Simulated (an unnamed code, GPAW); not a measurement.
## Cost against accuracy in the optics of SrVS3 (model structure)

Settings are changed, step by step, from a base run on SrVS3 (model structure). The cell was made here by substitution or stacking, whether or not such a phase is known. It was built so: All O replaced by S in the Pm-3m structure of SrVO3. The cell is first relaxed with the unnamed code.

Calculated with GPAW 26.7.0; DFT, PBE, plane-wave PAW (GPAW data sets), scalar-relativistic, RPA, optical limit.

### Step 1. Set-up

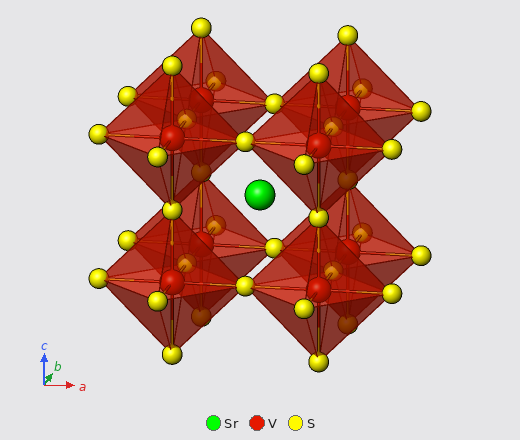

Start, viewed slightly off an axis; strontium green, vanadium red, sulfur yellow. Some periodic images of atoms are drawn too.

### Step 2. Relaxation

The structure was built or cut out here, so it is relaxed before any spectrum is computed.

This step: DFT, PBE, plane-wave PAW, default files, scalar-relativistic, relaxation (unnamed code).

The input, input.yaml:

```yaml
crystal:
  lattice:
    - [4.581645, 0.0, 0.0]
    - [0.0, 4.581645, 0.0]
    - [0.0, 0.0, 4.581645]
  atoms:
    - { symbol: Sr, position: [0.5, 0.5, 0.5] }
    - { symbol: V, position: [0.0, 0.0, 0.0], spin: 2.0 }
    - { symbol: S, position: [0.0, 0.0, 0.5] }
    - { symbol: S, position: [0.0, 0.5, 0.0] }
    - { symbol: S, position: [0.5, 0.0, 0.0] }
magnetization:
  spin_polarized: true
kpoints:
  mp_grid: { grid: [5, 5, 5] }
scf:
  occupations: { method: fermi_dirac, width: 0.05 }
hamiltonian:
  xc: pbe
output:
  forces: true
  stress: true
  write_density: true
  write_potential: true
  elf: true
  volumetric_format: npy
relax:
  f_tol: 0.02
  max_steps: 50
  cell: {}
```

Launch:

```bash
$ dft run input.yaml --threads 1 --pin off --max-ram 4096MiB --backend cpu --events-out ev --progress --plain --runs-dir out
```

Numbers of over 12 decimals in the logs are rounded to 6 here.

What it wrote:

```text
Engine: dft, aarch64-unknown-linux-gnu
Pseudopotentials: kind: paw
Pseudopotential: Sr, paw, valence charge 10, recommended cutoff 420 eV (normal), Sr.paw
Pseudopotential: V, paw, valence charge 13, recommended cutoff 420 eV (normal), V.paw
Pseudopotential: S, paw, valence charge 6, recommended cutoff 420 eV (normal), S.paw
Functional definition: PBE
[...]
cell:  # Å, volume = 102.9237 Å³
    - [4.686390, 0, 0]
    - [0, 4.686390, 0.0]
    - [0, 0.0, 4.686390]
  atoms:
    - { symbol: Sr, position: [0.500000, 0.500000, 0.500000] }
    - { symbol: V, position: [0, 0, 0] }
    - { symbol: S, position: [0, 0, 0.500000] }
    - { symbol: S, position: [0, 0.500000, 0] }
    - { symbol: S, position: [0.500000, 0, 0] }
[key lines of the parts left out:]
SCF converged after 10 iterations
Magnetization: 0.7859 μB (20.8929 up, 20.1071 down)
Free energy (F): -9168.725995 eV
Fermi energy:    8.583411 eV
P = ⅓ Tr σ = 0.0100 GPa (0.100 kbar)
```

Elapsed: 21 s, on 1 thread of Arm Neoverse V2, shared host; peak memory 0.38 GiB.

Step by step:

```tsv
step	energy less that of the first step (eV)	largest force component (eV/Å)	pressure (GPa)	volume (Å³)
1	0.0000	0.0000	6.16	96.18
2	-0.1184	0.0000	0.92	101.76
3	-0.1216	0.0000	0.09	102.81
4	-0.1216	0.0000	0.00	102.92
5*	-0.1224	0.0000	0.01	102.92
```

Relaxation steps marked * repeat the geometry before them on a plane-wave basis chosen anew for their cell, so energy and pressure can jump there.

Forces are held to the 48 operations that the run works with; a distortion that breaks them can't arise in this run.

```tsv
conventional cell, symmetrised	before	after	change
a (Å)	4.582	4.686	+2.3 %
b (Å)	4.582	4.686	+2.3 %
c (Å)	4.582	4.686	+2.3 %
volume (Å³/atom)	19.24	20.58	+7.0 %
```

The relaxed structure:

```cif
data_structure
_symmetry_space_group_name_H-M 'P 1'
_symmetry_Int_Tables_number 1
_cell_length_a 4.6864
_cell_length_b 4.6864
_cell_length_c 4.6864
_cell_angle_alpha 90.000
_cell_angle_beta 90.000
_cell_angle_gamma 90.000
_cell_volume 102.92
loop_
_atom_site_label
_atom_site_type_symbol
_atom_site_fract_x
_atom_site_fract_y
_atom_site_fract_z
_atom_site_occupancy
Sr1 Sr 0.50000 0.50000 0.50000 1
V2 V 0.00000 0.00000 0.00000 1
S3 S 0.00000 0.00000 0.50000 1
S4 S 0.00000 0.50000 0.00000 1
S5 S 0.50000 0.00000 0.00000 1
```

The relaxation ends with a pressure of 0.01 GPa.

### Step 3. Ground state

The self-consistent density comes first; it also tells whether there is a gap, which decides the occupations and the need for a Drude term.

This step: DFT, PBE, plane-wave PAW (GPAW data sets), scalar-relativistic, ground state (GPAW 26.7.0).

The input, gs.py:

```python
from ase import Atoms
from ase.dft.bandgap import bandgap
from gpaw import GPAW, PW, FermiDirac

atoms = Atoms(['Sr', 'V', 'S', 'S', 'S'],
              cell=[[4.68639045, 0.00000000, 0.00000000],
                    [0.00000000, 4.68639045, 0.00000000],
                    [0.00000000, 0.00000000, 4.68639045]],
              scaled_positions=[[0.50000000, 0.50000000, 0.50000000],
                                [0.00000000, 1.00000000, 1.00000000],
                                [1.00000000, 1.00000000, 0.50000000],
                                [1.00000000, 0.50000000, 1.00000000],
                                [0.50000000, 0.00000000, 1.00000000]],
              pbc=[True, True, True])
atoms.set_initial_magnetic_moments([0.0, 2.0, 0.0, 0.0, 0.0])
atoms.calc = GPAW(mode=PW(400), xc='PBE', kpts={'size': (5, 5, 5), 'gamma': True},
                  occupations=FermiDirac(0.05), maxiter=150, txt='gs.txt')
print('energy (eV)', atoms.get_potential_energy())
print('Fermi level (eV)', atoms.calc.get_fermi_level())
print('valence electrons', atoms.calc.get_number_of_electrons())
print('gap (eV)', bandgap(atoms.calc, output=None)[0])
print('direct gap (eV)', bandgap(atoms.calc, direct=True, output=None)[0])
print('moments', atoms.get_magnetic_moments().round(3).tolist())
atoms.calc.write('gs.gpw')
```

Launch:

```bash
$ OMP_NUM_THREADS=1 python gs.py
```

What it wrote:

```text
__  _  _
 | _ |_)|_||  |
 |__||  | ||/\| - 26.7.0

Versions:
  Python: 3.12.14
  ASE:    3.29.0
  Numpy:  2.5.5
  Scipy:  1.18.1
  Libxc:  7.0.0

Input parameters:
  mode=PW(ecut=400.0),
  kpts=MonkhorstPack(size=(5, 5, 5), gamma=True),
  maxiter=150,
  occupations=Occupations(name='fermi-dirac', width=0.05, fixmagmom=False),
  xc=XC(name='PBE')

Diagonalizing LCAO Hamiltonian
Converting LCAO to pw mode
[...]
|         16 |         5.023 |     1.000 |         5.017 |     1.000 |
[...]
|         28 |        10.634 |     0.000 |        10.715 |     0.000 |
|         29 |        10.634 |     0.000 |        10.715 |     0.000 |

No gap
No difference between direct/indirect transitions

--- standard output ---
energy (eV) -28.272758
Fermi level (eV) 6.447275
valence electrons 41.0
gap (eV) 0.0
direct gap (eV) 0.0
moments [0.002, 0.723, -0.01, -0.01, -0.01]
[key lines of the parts left out:]
Converged in 13 steps
Free energy:     -28.283871
dipole moment: (-41.421205, -41.421205, -41.421205)  # |e|*Ang
```

Read-outs, printed or worked out from the files:

```
energy       : -28.27 eV
Fermi energy : 6.447 eV
electrons    : 41
site moments : 0.002, 0.723, -0.01, -0.01, -0.01 μB
```

There are states at the Fermi level within the smearing, so the occupations stay smeared and the carriers get a Drude term.

### Step 4. Bands for the response

At the fixed density, many empty bands are solved on the mesh of the response, since the spectrum sums over them.

This step: DFT, PBE, plane-wave PAW (GPAW data sets), scalar-relativistic, bands at fixed density (GPAW 26.7.0).

The input, nscf.py:

```python
from ase.dft.bandgap import bandgap
from gpaw import GPAW, FermiDirac

calc = GPAW('gs.gpw').fixed_density(kpts={'size': (8, 8, 8), 'gamma': True}, nbands=62, convergence={'bands': 56},
                                    occupations=FermiDirac(0.05), txt='nscf.txt')
print('gap (eV)', bandgap(calc, output=None)[0])
print('direct gap (eV)', bandgap(calc, direct=True, output=None)[0])
print('top band over the Fermi level (eV)', min(calc.get_eigenvalues(kpt=k)[55] for k in range(len(calc.get_ibz_k_points()))) - calc.get_fermi_level())
calc.write('full.gpw', mode='all')
```

Launch:

```bash
$ OMP_NUM_THREADS=1 python nscf.py
```

What it wrote:

```text
Diagonalizing LCAO Hamiltonian
Converting LCAO to pw mode
convergence criteria:
- Maximum integral of absolute [eigenst]ate change: 4e-08 eV^2 / valence electron
maximum number of iterations: 150

SCF iterations
|iter     |      energy | eigst |  dens |  magmom |
|iter:   1||             | +3.19 |       |  +0.7871|
|iter:   2||             | +2.10 |       |  +0.7871|
|iter:   3||             | +1.15 |       |  +0.7871|
[...]
|iter:  13||             | -6.77 |       |  +0.7871|
|iter:  14||             | -7.34 |       |  +0.7871|
|iter:  15||             | -7.74c|       |  +0.7871|
SCF steps: 15
  __  _  _
 | _ |_)|_||  |
 |__||  | ||/\| - 26.7.0

Versions:
  Python: 3.12.14
  ASE:    3.29.0
  Numpy:  2.5.5
  Scipy:  1.18.1
  Libxc:  7.0.0

Input parameters:
  mode=PW(ecut=400.0),
  convergence={'bands': 56},
  gpts=array([24, 24, 24]),
  kpts=MonkhorstPack(size=(8, 8, 8), gamma=True),
  maxiter=150,
  nbands=62,
  occupations=Occupations(name='fermi-dirac', width=0.05, fixmagmom=False),
  parallel={},
  xc=XC(name='PBE')

--- standard output ---
gap (eV) 0.0
direct gap (eV) 0.0
top band over the Fermi level (eV) 18.684747
```

### Step 5. Dielectric function, RPA

Transitions between filled and empty bands, summed over the zone, give the optical response, so mesh, band count and broadening shape it.

The induced potential is part of this response.

This step: DFT, PBE, plane-wave PAW (GPAW data sets), scalar-relativistic, RPA, optical limit (GPAW 26.7.0).

The input, df.py:

```python
from gpaw.response.df import DielectricFunction

df = DielectricFunction('full.gpw', frequencies={'type': 'nonlinear', 'domega0': 0.03, 'omega2': 8},
                        ecut=50,
                        eta=0.1,
                        nbands=56,
                        rate=0.1,
                        txt='df.txt')
for direction in ['x']:
    df.get_dielectric_function(xc='RPA', direction=direction, filename=f'df_{direction}.csv')
```

Launch:

```bash
$ OMP_NUM_THREADS=1 python df.py
```

What it wrote:

```text
Using integrator: PointIntegrator
NonLinearFrequencyDescriptor(from 0.000 to 87.150 eV, 528 points)
Nonperiodic BCs:  [False False False]
Using integrator: PointIntegrator
NonLinearFrequencyDescriptor(from 0.000 to 87.150 eV, 528 points)
Nonperiodic BCs:  [False False False]
Using integrator: PointIntegrator

Calculating chi0 body with:
    Ground state adapter containing:
    Number of spins: 2
    Number of kpoints: 512
    Number of irreducible kpoints: 35
    Number of completely occupied states: 17
    Number of partially occupied states: 25

[...]
Integral kind: spectral function wings

Calculating drude chi0 with:
    Number of frequency points:528
    Plasma frequency decay rate: 0.1 eV

    Ground state adapter containing:
    Number of spins: 2
    Number of kpoints: 512
    Number of irreducible kpoints: 35
    Number of completely occupied states: 17
    Number of partially occupied states: 25

Symmetries of q_c:
    Direct symmetries (Uq -> q): 48
    Indirect symmetries (TUq -> q): 0
In total 48 allowed symmetries.

35 groups of equivalent kpoints. 93.1640625% reduction.

Integral kind: intraband
Plasma frequency:
[[3.64-0.j 0.  +0.j 0.  +0.j]
 [0.  +0.j 3.64-0.j 0.  +0.j]
 [0.  +0.j 0.  +0.j 3.64-0.j]]
```

Sum at mesh points, not converged in k. Im ε, E ∥ x against photon energy; read off at these points:

```tsv
photon energy (eV)	Im ε, E ∥ x
1.2	21.1
2.0	11.0
4.0	3.11
4.9	7.07
6.0	4.19
8.0	3.85
10.0	2.72
12.0	1.72
14.0	1.18
16.0	1.13
18.0	0.877
```

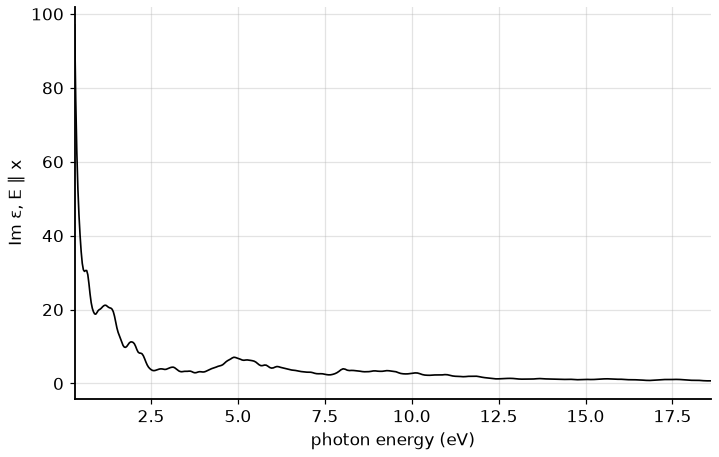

Im ε, E ∥ x against photon energy.

The Im ε, E ∥ x has a distinct peak at 4.89 eV. 

### Step 6. Carrier damping, 0.01 eV

The Drude term's damping is changed.

Changes to df.py since step 5:

```diff
@@ -6,3 +6,3 @@
                         nbands=56,
-                        rate=0.1,
+                        rate=0.01,
                         txt='df.txt')
```

Launch:

```bash
$ OMP_NUM_THREADS=1 python df.py
```

What it wrote:

```text
Using integrator: PointIntegrator
NonLinearFrequencyDescriptor(from 0.000 to 87.150 eV, 528 points)
Nonperiodic BCs:  [False False False]
Using integrator: PointIntegrator
NonLinearFrequencyDescriptor(from 0.000 to 87.150 eV, 528 points)
Nonperiodic BCs:  [False False False]
Using integrator: PointIntegrator

Calculating chi0 body with:
    Ground state adapter containing:
    Number of spins: 2
    Number of kpoints: 512
    Number of irreducible kpoints: 35
    Number of completely occupied states: 17
    Number of partially occupied states: 25

[...]
Integral kind: spectral function wings

Calculating drude chi0 with:
    Number of frequency points:528
    Plasma frequency decay rate: 0.01 eV

    Ground state adapter containing:
    Number of spins: 2
    Number of kpoints: 512
    Number of irreducible kpoints: 35
    Number of completely occupied states: 17
    Number of partially occupied states: 25

Symmetries of q_c:
    Direct symmetries (Uq -> q): 48
    Indirect symmetries (TUq -> q): 0
In total 48 allowed symmetries.

35 groups of equivalent kpoints. 93.1640625% reduction.

Integral kind: intraband
Plasma frequency:
[[3.64-0.j 0.  +0.j 0.  +0.j]
 [0.  +0.j 3.64-0.j 0.  +0.j]
 [0.  +0.j 0.  +0.j 3.64-0.j]]
```

The Im ε has structure finer than the step of the table below, so its rows give means over 1 eV, whole bins alone (the curve runs from 0.305 to 18.6 eV). Peaks (eV: height): base run 4.9: 7.09; carrier damping, 0.01 eV 0.7: 22.4, 1.2: 19.8, 4.9: 7.07.

The runs together. Im ε against photon energy; means over each step:

```tsv
photon energy (eV)	base run	carrier damping, 0.01 eV
1	22.5	18.5
2	9.38	9.05
3	3.77	3.67
4	3.55	3.52
5	6.27	6.25
6	4.55	4.53
7	3.06	3.05
8	3.16	3.16
9	3.31	3.30
10	2.66	2.65
11	2.16	2.16
12	1.66	1.66
13	1.26	1.26
14	1.19	1.19
15	1.09	1.09
16	1.11	1.11
17	0.942	0.942
18	0.911	0.911
```

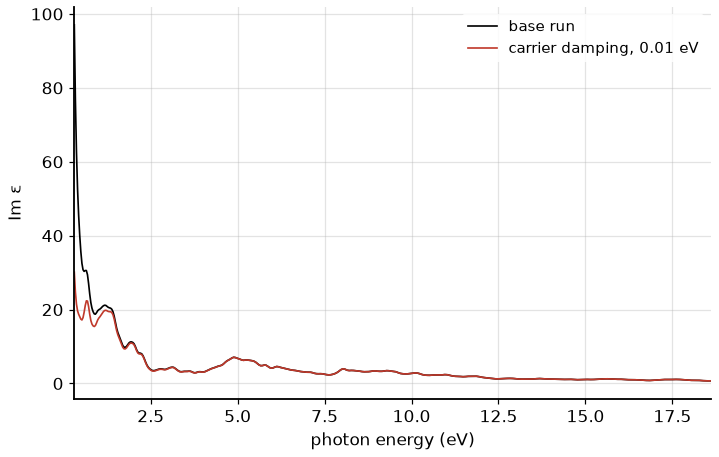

Im ε against photon energy.

### Step 7. Tetrahedron sum

Another way to do the sum over the zone.

Changes to df.py since step 6:

```diff
@@ -6,3 +6,4 @@
                         nbands=56,
-                        rate=0.01,
+                        integrationmode='tetrahedron integration',
+                        rate=0.1,
                         txt='df.txt')
```

Launch:

```bash
$ OMP_NUM_THREADS=1 python df.py
```

What it wrote:

```text
Using integrator: TetrahedronIntegrator
NonLinearFrequencyDescriptor(from 0.000 to 87.150 eV, 528 points)
Nonperiodic BCs:  [False False False]
Using integrator: TetrahedronIntegrator
NonLinearFrequencyDescriptor(from 0.000 to 87.150 eV, 528 points)
Nonperiodic BCs:  [False False False]
Using integrator: TetrahedronIntegrator

Calculating chi0 body with:
    Ground state adapter containing:
    Number of spins: 2
    Number of kpoints: 512
    Number of irreducible kpoints: 35
    Number of completely occupied states: 17
    Number of partially occupied states: 25

[...]
In total 48 allowed symmetries.

35 groups of equivalent kpoints. 93.1640625% reduction.

Calculating drude chi0 with:
    Number of frequency points:528
    Plasma frequency decay rate: 0.1 eV

    Ground state adapter containing:
    Number of spins: 2
    Number of kpoints: 512
    Number of irreducible kpoints: 35
    Number of completely occupied states: 17
    Number of partially occupied states: 25

Symmetries of q_c:
    Direct symmetries (Uq -> q): 48
    Indirect symmetries (TUq -> q): 0
In total 48 allowed symmetries.

35 groups of equivalent kpoints. 93.1640625% reduction.

Plasma frequency:
[[2.65+0.j 0.  +0.j 0.  +0.j]
 [0.  +0.j 2.65+0.j 0.  +0.j]
 [0.  +0.j 0.  +0.j 2.65+0.j]]
```

The tetrahedron sum gives smoother curves; where it departs from the point sum, at least one of the two isn't converged on this mesh.

[end of part 1 of 2]

[Machine, clock and banner lines and Python warnings are left out of the logs.]

[Logs are printed without paths, hosts, clocks, repeated set-up lines and the standing remarks that a program may print on its own settings, such as how far it seeks lower states.]

[Hosts, paths, dates, database ids (printed as entryN), source tags and the programs' standing remarks are cut or masked in the printed files.]
